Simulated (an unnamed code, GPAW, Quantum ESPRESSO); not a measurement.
# Monolayer T-SnO2: surface electronic structure, part 6 of 6

Wanted: the bands by layer, the work function or ionisation potential, and valence spectra of monolayer T-SnO2. Spin–orbit coupling is left out of the bands unless a step names it.

unnamed code, Quantum ESPRESSO 7.5 and GPAW 26.7.0; DFT, LDA, plane-wave PAW, default files, scalar-relativistic (the session's first sound run).

So far. Step 4 (Layer-resolved bands, DOS and potential): The largest force component on a free atom is 0.019 eV/Å, so the atoms are at rest for these settings too.

## (9) The same cell in GPAW

This step: DFT, LDA, PAW datasets of GPAW, plane waves, scalar-relativistic (GPAW 26.7.0).

GPAW, with its own PAW datasets and plane waves, is a further check on the main run's cell.

Contents of run.py:

```python
import json
import numpy as np
from ase import Atoms
from ase.parallel import paropen
from gpaw import GPAW, PW, FermiDirac, Mixer, MixerDif, setup_paths

atoms = Atoms(['O', 'Sn', 'O'],
              cell=[[3.158797, 0.0, 0.0], [-1.579398, 2.735598, -0.0], [0.0, -0.0, 17.030747]],
              scaled_positions=[[0.0, 0.0, 0.558413], [0.333333, 0.666667, 0.5], [0.666667, 0.333333, 0.441587]],
              pbc=(True, True, True))
params = dict(mode=PW(500),
              xc='LDA',
              kpts={'size': (12, 12, 1), 'gamma': True},
              occupations=FermiDirac(0.02),
              nbands=-8,
              maxiter=200,
              txt='gs.txt',
              mixer=Mixer(0.05, 8, 80))
atoms.calc = calc = GPAW(**params)
atoms.get_potential_energy()
ef = calc.get_fermi_level()
nk, ns = len(calc.get_ibz_k_points()), calc.get_number_of_spins()
out = dict(free=atoms.get_potential_energy(force_consistent=True), ef=ef, nel=calc.get_number_of_electrons(), cell=atoms.cell[:], frac=atoms.get_scaled_positions(wrap=False),
           eig=[[calc.get_eigenvalues(k, s) for k in range(nk)] for s in range(ns)], forces=atoms.get_forces(apply_constraint=False))
out['v'] = calc.get_electrostatic_potential().mean(axis=(0, 1))
out['site_potential'] = calc.get_atomic_electrostatic_potentials()
dos = calc.dos(shift_fermi_level=False)
e = ef + np.arange(-30, 12, 0.05)
out['e'], out['dos'] = e - ef, dos.raw_dos(e, width=0.12)
kpts = [[0.333333, 0.333333, 0.0], [0.316667, 0.316667, 0.0], [0.3, 0.3, 0.0], [0.283333, 0.283333, 0.0], ..., [0.35, 0.3, 0.0]]  # list cut here
bands = calc.fixed_density(kpts=kpts, symmetry='off', txt='bands.txt', convergence={'bands': -2})
out['band_e'] = [[bands.get_eigenvalues(k, s) for k in range(len(kpts))] for s in range(ns)]
bands.write('bands.gpw', mode='all')
with paropen('out.json', 'w') as f:
    json.dump(out, f, default=lambda a: a.tolist())
```

Launch:

```sh
> OMP_NUM_THREADS=1 mpirun -n 4 gpaw python run.py > run.log
```

Numbers of over 12 decimals in the logs are rounded to 6 here.

The log of the run:

```text
__  _  _
 | _ |_)|_||  |
 |__||  | ||/\| - 26.7.0

units:  Angstrom and eV
cores:  4
OpenMP: True

Versions:

Paths:

Git-hashes:

OMP_NUM_THREADS: 1

Environment variables:
  GPAW_CPUPY:          False
  GPAW_DEBUG:          False
  GPAW_MPI_BACKEND:    cgpaw
  GPAW_MPI_OPTIONS:    None
  GPAW_NO_C_EXTENSION: False
  GPAW_NO_GPU_MPI:     False
  GPAW_TRACE:          False
  GPAW_USE_GPUS:       False

Input parameters:
  mode=PW(ecut=500.0),
  kpts=MonkhorstPack(size=(12, 12, 1), gamma=True),
  maxiter=200,
  mixer=Pulay(name='pulay', nmaxold=8, beta=0.05, weight=80, sigma=0.015, g_ss=None),
  nbands=-8,
  occupations=Occupations(name='fermi-dirac', width=0.02, fixmagmom=False),
  xc=XC(name='LDA')

Diagonalizing LCAO Hamiltonian
Converting LCAO to pw mode

       O Sn

            O

Atoms  # Å, Bohr magnetons
|   | symbol |         x |        y |        z |    initial magnetic moments |
|---|--------|-----------|----------|----------|-----------------------------|
| 0 |      O |  0.000000 | 0.000000 | 9.510191 | ( 0.0000,  0.0000,  0.0000) |
| 1 |     Sn | -0.000001 | 1.823733 | 8.515374 | ( 0.0000,  0.0000,  0.0000) |
| 2 |      O |  1.579400 | 0.911865 | 7.520556 | ( 0.0000,  0.0000,  0.0000) |

Unit cell  # Å
| periodic |         x |         y |         z |   lengths |     angles |
|----------|-----------|-----------|-----------|-----------|------------|
|      yes |  3.158797 |  0.000000 |  0.000000 |  3.158797 |  90.000000 |
|      yes | -1.579398 |  2.735598 | -0.000000 |  3.158796 |  90.000000 |
|      yes |  0.000000 | -0.000000 | 17.030747 | 17.030747 | 119.999996 |

Number of symmetries: 1
Symmetry operations  # r_c * U_cc + t_c -> r_c
|   | kind |            matrix            |
|---|------|------------------------------|
| 0 |  E   |  1, 0, 0,  0, 1, 0,  0, 0, 1 |

BZ-sampling:
  Number of BZ points: 144
  Number of IBZ points: 74

  Monkhorst-Pack size: [12, 12, 1]
  Monkhorst-Pack shift: [0.041667, 0.041667, 0.0]

K-points  # in reciprocal-cell coordinates
|     |                                coordinates |     weight |
|-----|--------------------------------------------|------------|
|   0 | ( -0.00000000,  -0.00000000,   0.00000000) | 0.00694444 |
|   1 | ( -0.00000000,   0.08333333,   0.00000000) | 0.01388889 |
|   2 | ( -0.00000000,   0.16666667,   0.00000000) | 0.01388889 |
|   3 | ( -0.00000000,   0.25000000,   0.00000000) | 0.01388889 |
|   4 | ( -0.00000000,   0.33333333,   0.00000000) | 0.01388889 |
|   5 | ( -0.00000000,   0.41666667,   0.00000000) | 0.01388889 |
|   6 | ( -0.00000000,   0.50000000,   0.00000000) | 0.00694444 |
|   7 | (  0.08333333,  -0.41666667,   0.00000000) | 0.01388889 |
|   8 | (  0.08333333,  -0.33333333,   0.00000000) | 0.01388889 |
|   9 | (  0.08333333,  -0.25000000,   0.00000000) | 0.01388889 |
| ... |                                            |            |
|  73 | (  0.50000000,   0.50000000,   0.00000000) | 0.00694444 |

Plane wave coefficients: 3752
Cutoff: 500.0 eV

Spin-components: 1 (collinear spins)
Bands:           21
Projectors:      16
Spin-degeneracy: 2
Datatype:        complex128

  Storage: CPU
  Wave functions: 92_867_040 bytes (23_216_760 per core)
  Projectors: 101_711_520 bytes (25_427_880 per core)

Parallelization:
  kpt:    4
  domain: 1
  band:   1

Density:
  Valence electrons: 26.0
  Components: 1
  Grid points: [18 18 90]
  Charge: 0.0  # |e|

Potential:
  Grid points: [18 18 90]

species:
  O:
    name:    Oxygen
    Z:       8.0
    valence: 6
    core:    2
    charge:  0.0  # [|e|]
    file:    O.LDA.gz
    compensation charges:
      type: gauss
      rc: 0.21  # [Å]
      lmax: 2
    cutoffs:
      filter: 1.17  # [Å]
      core: 0.83  # [Å]
    projectors
    | kind |    occ | energy [eV] | rcut [Å] |
    |------|--------|-------------|----------|
    |   2s |  2.000 |     -23.752 |    0.688 |
    |   2p |  4.000 |      -9.195 |    0.598 |
    |    s |        |       3.459 |    0.688 |
    |    p |        |      18.016 |    0.598 |
    |    d |        |       0.000 |    0.619 |

    Using partial waves for O as LCAO basis

  Sn:
    name:    Tin
    Z:       50.0
    valence: 14
    core:    36
    charge:  0.0  # [|e|]
    file:    Sn.LDA.gz
    compensation charges:
      type: gauss
      rc: 0.38  # [Å]
      lmax: 2
    cutoffs:
      filter: 2.23  # [Å]
      core: 2.35  # [Å]
    projectors
    | kind |    occ | energy [eV] | rcut [Å] |
    |------|--------|-------------|----------|
    |   5s |  2.000 |     -10.799 |    1.201 |
    |   5p |  2.000 |      -3.869 |    1.270 |
    |   4d | 10.000 |     -25.910 |    1.185 |
    |    s |        |      16.413 |    1.201 |
    |    p |        |      23.342 |    1.270 |
    |    d |        |       1.302 |    1.185 |

    Using partial waves for Sn as LCAO basis

Reference energy: -171921.402948  # eV

eigensolver:
  PPCG
  Converge bands: occupied
  niter=2

density mixing:
  Pulay-Mixer
  Linear mixing parameters: 0.05
  Old densities: 8
  Fourier metric: weight=80, sigma=0.015

occupation numbers:
  Fermi-Dirac:
    width: 0.0200  # eV

poisson solver:
  ecut: 4000.0  # eV

xc functional:
  name: None

convergence criteria:
- Maximum [total energy] change in last 3 cyles: 0.0005 eV / valence electron
- Maximum integral of absolute [dens]ity change: 0.0001 electrons / valence electron
- Maximum integral of absolute [eigenst]ate change: 4e-08 eV^2 / valence electron
maximum number of iterations: 200

SCF iterations
|iter     |      energy | eigst |  dens |
|---------|-------------|-------|-------|
|iter:   1|  -23.002681 | +0.24 |       |
|iter:   2|  -22.304374 | -1.47 | -0.90 |
|iter:   3|  -20.452107 | -0.80 | -0.96 |
|iter:   4|  -20.419892 | -2.27 | -1.37 |
|iter:   5|  -20.362523 | -2.58 | -1.50 |
|iter:   6|  -20.363549 | -3.73 | -2.51 |
|iter:   7|  -20.362371c| -4.33 | -2.55 |
|iter:   8|  -20.362457c| -4.84 | -3.02 |
|iter:   9|  -20.362380c| -5.15 | -3.25 |
|iter:  10|  -20.362381c| -6.29 | -3.89 |
|iter:  11|  -20.362380c| -6.82 | -3.95 |
|iter:  12|  -20.362380c| -7.46c| -4.75c|

Converged in 12 steps
Energy contributions relative to reference atoms: (reference = -171921.402948)

Energy contributions:
  Kinetic:          28.974415
  Coulomb:         -24.626589
  Zero:             -0.326708
  External:          0.000000
  Xc:              -24.383498
  Entropy:          -0.000000
  Spinorbit:         0.000000
  ----------------------------
  Free energy:     -20.362380
  Extrapolated:    -20.362380

dipole moment: (-7.403534, -5.976492, 0.000001)  # |e|*Ang

Fermi level: -3.719
Eigenvalues  # (at kpt = [-0.000, -0.000, 0.000])
| band index |      eig [eV] | occ [0-2] |
|------------|---------------|-----------|
|          0 |       -25.116 |     2.000 |
|        ... |               |           |
|          5 |       -23.192 |     2.000 |
|          6 |       -21.340 |     2.000 |
|          7 |        -8.844 |     2.000 |
|          8 |        -6.601 |     2.000 |
|          9 |        -6.601 |     2.000 |
|         10 |        -6.051 |     2.000 |
|         11 |        -6.018 |     2.000 |
|         12 |        -6.018 |     2.000 |
|         13 |        -2.412 |     0.000 |
|         14 |         0.574 |     0.000 |
|         15 |         3.015 |     0.000 |
|         16 |         3.177 |     0.000 |
|         17 |         3.987 |     0.000 |
|         18 |         5.109 |     0.000 |
|         19 |         6.316 |     0.000 |
|         20 |         6.316 |     0.000 |

Gap: 2.927 eV
Transition (v -> c):
  (s=0, k=39, n=12, [0.25, 0.25, 0.00]) -> (s=0, k=0, n=13, [-0.00, -0.00, 0.00])
Direct/indirect transitions are different
Direct gap: 3.606 eV
Transition at: (s=0, k=0, n=12, [-0.00, -0.00, 0.00])

Forces  # eV/Ang
|        x |        y |        z |
|----------|----------|----------|
| -0.00002 | -0.00002 | -0.19889 |  # O    0
|  0.00003 | -0.00002 |  0.00012 |  # Sn   1
| -0.00001 |  0.00002 |  0.19840 |  # O    2

```

This step gave:

- free energy: -20.36 eV
- Fermi energy: -3.719 eV
- gap on the k-mesh: 2.927 eV
- ionisation potential, upper face: 8.692 eV
- upper vacuum level less the lowest empty level (Kohn–Sham affinity): 5.765 eV
- ionisation potential, lower face: 8.692 eV

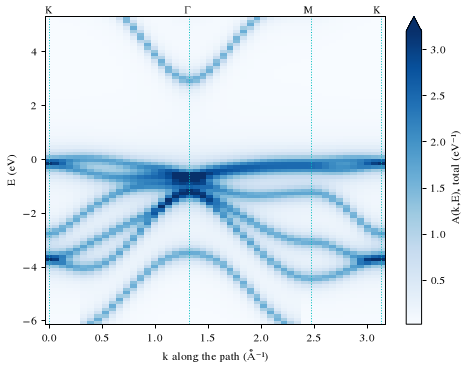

A(k,E), total over k along the path and E. Zero: valence-band maximum.

Peaks of A(k,E) at the labelled points: for each region the eleven nearest the zero at most, each over 6 % of that point's highest, and the highest may be left out; weight and spread sum the levels within three half widths or 0.3 eV, so near peaks share levels. Peaks of the spectral function:

| point | weight on | E (eV) | A (1/eV) | weight near the peak | rms spread of levels (eV) |
| --- | --- | --- | --- | --- | --- |
| K | total | -3.72 | 3.259 | 2 | 0 |
| K | total | -2.76 | 1.743 | 1 | 0 |
| K | total | -0.16 | 3.203 | 2 | 0 |
| K | top | -3.72 | 0.184 | 0.113 | 0 |
| K | top | -2.78 | 0.085 | 0.047 | 0 |
| K | top | -0.16 | 0.359 | 0.225 | 0 |
| K | middle | -3.72 | 0.842 | 0.524 | 0 |
| K | middle | -2.78 | 0.193 | 0.096 | 0 |
| K | middle | -0.16 | 0.585 | 0.365 | 0 |
| Γ | total | -3.5 | 1.642 | 1 | 0 |
| Γ | total | -1.26 | 3.723 | 5 | 0.281 |
| Γ | total | -0.7 | 5.105 | 5 | 0.281 |
| Γ | total | 2.92 | 1.62 | 1 | 0 |
| Γ | top | -3.5 | 0.148 | 0.092 | 0 |
| Γ | top | -1.22 | 0.11 | 0.229 | 0.225 |
| Γ | top | -0.7 | 0.299 | 0.229 | 0.225 |
| Γ | top | 2.92 | 0.144 | 0.09 | 0 |
| Γ | middle | -3.5 | 0.584 | 0.361 | 0 |
| Γ | middle | -1.24 | 0.658 | 0.942 | 0.273 |
| Γ | middle | -0.7 | 1.014 | 0.942 | 0.273 |
| Γ | middle | 2.92 | 0.563 | 0.351 | 0 |
| M | total | -4.44 | 1.64 | 1 | 0 |
| M | total | -3.1 | 1.659 | 1 | 0 |
| M | total | -1.26 | 1.738 | 1 | 0 |
| M | total | -0.26 | 2.483 | 2 | 0.114 |
| M | top | -4.44 | 0.091 | 0.056 | 0 |
| M | top | -3.1 | 0.044 | 0.024 | 0 |
| M | top | -1.26 | 0.193 | 0.115 | 0 |
| M | top | -0.14 | 0.243 | 0.169 | 0.094 |
| M | middle | -4.44 | 0.364 | 0.222 | 0 |
| M | middle | -3.1 | 0.394 | 0.238 | 0 |
| M | middle | -1.26 | 0.377 | 0.223 | 0 |
| M | middle | -0.14 | 0.436 | 0.301 | 0.093 |

From the valence-band maximum. Table of planar mean, electrostatic potential by z:

| z (Å) | planar mean, electrostatic potential (eV) |
| --- | --- |
| 0 | 8.69 |
| 1 | 8.69 |
| 2 | 8.69 |
| 3 | 8.69 |
| 4 | 8.69 |
| 5 | 8.68 |
| 6 | 8.57 |
| 7 | 4.50 |
| 8 | -10.9 |
| 9 | -11.4 |
| 10 | 3.94 |
| 11 | 8.56 |
| 12 | 8.68 |
| 13 | 8.69 |
| 14 | 8.69 |
| 15 | 8.69 |
| 16 | 8.69 |

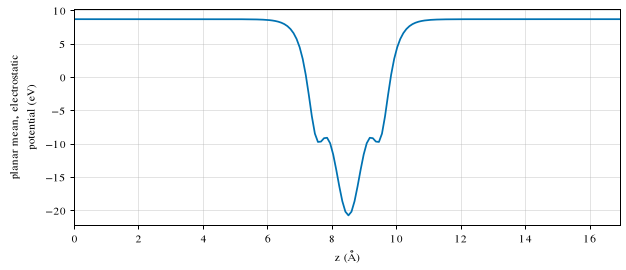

Planar mean, electrostatic potential against z.

The DOS has structure finer than the step of the table below, so its rows give means over 1 eV, whole bins alone (the curve runs from -21.7 to 7.92 eV). Peaks (eV: height): -20.2: 3.96, -19.3: 17.4, -14.7: 3.49, -1.4: 3.85, -0.1: 6.4, 5.9: 2.13.

DOS against E, zero at the valence-band maximum; means over each step:

| E (eV) | DOS (states/eV/cell) |
| --- | --- |
| -21 | 0.0565 |
| -20 | 3.31 |
| -19 | 6.64 |
| -18 | 0.359 |
| -17 | 1.06 |
| -16 | 0.775 |
| -15 | 1.66 |
| -14 | 0.151 |
| -13 | 0 |
| -12 | 0 |
| -11 | 0 |
| -10 | 0 |
| -9 | 0 |
| -8 | 0 |
| -7 | 0.259 |
| -6 | 0.993 |
| -5 | 0.479 |
| -4 | 1.85 |
| -3 | 1.66 |
| -2 | 1.39 |
| -1 | 2.29 |
| 0 | 3.09 |
| 1 | 0 |
| 2 | 0 |
| 3 | 0.0949 |
| 4 | 0.170 |
| 5 | 0.413 |
| 6 | 1.24 |
| 7 | 0.713 |

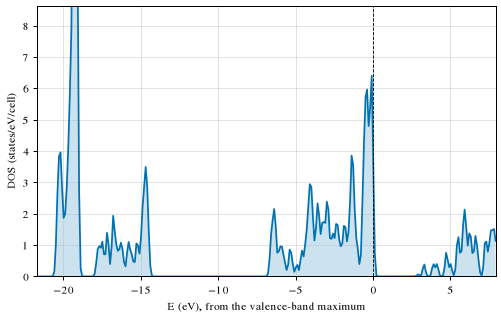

DOS against E. The peaks of deep states run off the scale.

Levels are drawn here with a half width of 0.2 eV, so heights of A(k,E) don't compare between steps with other widths.

## (10) Cross-check between programs

Each program ran the same cell and functional with its own potentials and basis. Levels are from each run's zero of energy.

| quantity | unnamed code | QE | GPAW |
| --- | --- | --- | --- |
| ionisation potential, upper face (eV) | 8.69 | 8.70 | 8.69 |
| level at K (eV) | -3.70 | -3.71 | -3.72 |
| level at K (eV) | -2.75 | -2.76 | -2.77 |
| level at K (eV) | -0.15 | -0.15 | -0.16 |
| level at Γ (eV) | -1.24 | -1.23 | -1.26 |
| level at Γ (eV) | -0.70 | -0.69 | -0.71 |
| level at Γ (eV) | -0.68 | -0.68 | -0.68 |
| level at Γ (eV) | 2.94 | 2.94 | 2.93 |
| level at M (eV) | -3.07 | -3.07 | -3.09 |
| level at M (eV) | -1.24 | -1.24 | -1.25 |
| level at M (eV) | -0.34 | -0.34 | -0.35 |
| level at M (eV) | -0.13 | -0.13 | -0.12 |

## (11) Outcome

```json
{
 "ionisation potential": "8.69 eV",
 "electron affinity (Kohn–Sham)": "5.75 eV"
}
```

In words: The valence top of monolayer T-SnO2 lies 8.69 eV below the vacuum and the lowest empty level 5.75 eV. The gap on the path is indirect, from a point between K and Γ to Γ. The scalar-relativistic gap is 1.17 eV wider than in the crystal as given, the usual direction, since the bands that disperse along the stacking narrow in few sheets; relaxation of the sheet may add to it. At 21.2 eV the valence spectrum has its highest listed peaks within 10.8 eV at 0.3 eV (O 2p), 1.4 eV (O 2p) and 3.0 eV (O 2p). At 1486.7 eV the valence spectrum has its highest listed peaks within 13 eV at 0.4 eV (O 2p), 1.4 eV (mixed, O 2p leading), 4.0 eV (mixed, Sn 5p leading) and 6.3 eV (Sn 5s), and the deeper Sn 4d line at 19.4 eV is higher still (without the spin–orbit splitting that a measurement shows). The shell named is the one with most of the intensity, cross sections included, not always the one with most states there. The plane-wave programs agree on the ionisation potential, upper face to 0.01 eV. Over the 11 levels in this table, those of QE differ from the unnamed code's by 0.004 eV on average and 0.008 eV at most, matching each to the nearest level within 0.3 eV. Over the 11 levels in this table, those of GPAW differ from the unnamed code's by 0.012 eV on average and 0.026 eV at most, matching each to the nearest level within 0.3 eV. The structure comes from a computed Materials Project entry, not from a measurement. Semilocal functionals put filled localised shells such as Sn 4d too near the top of the filled states. Spin–orbit coupling is left out, which matters for the heavy atoms here. The affinity uses the Kohn–Sham gap, which is too small, so the true affinity is lower and the true ionisation potential usually higher.

[Logs are printed without paths, hosts, clocks, repeated set-up lines and the standing remarks that a program may print on its own settings, such as how far it seeks lower states.]

[Hosts, paths, dates, database ids (printed as entryN), source tags and the programs' standing remarks are cut or masked in the printed files.]

[Maps of the electrostatic potential energy from the unnamed code leave out the sawtooth potential of an applied field or a dipole correction, so their vacuum need not be flat; work functions include it.]
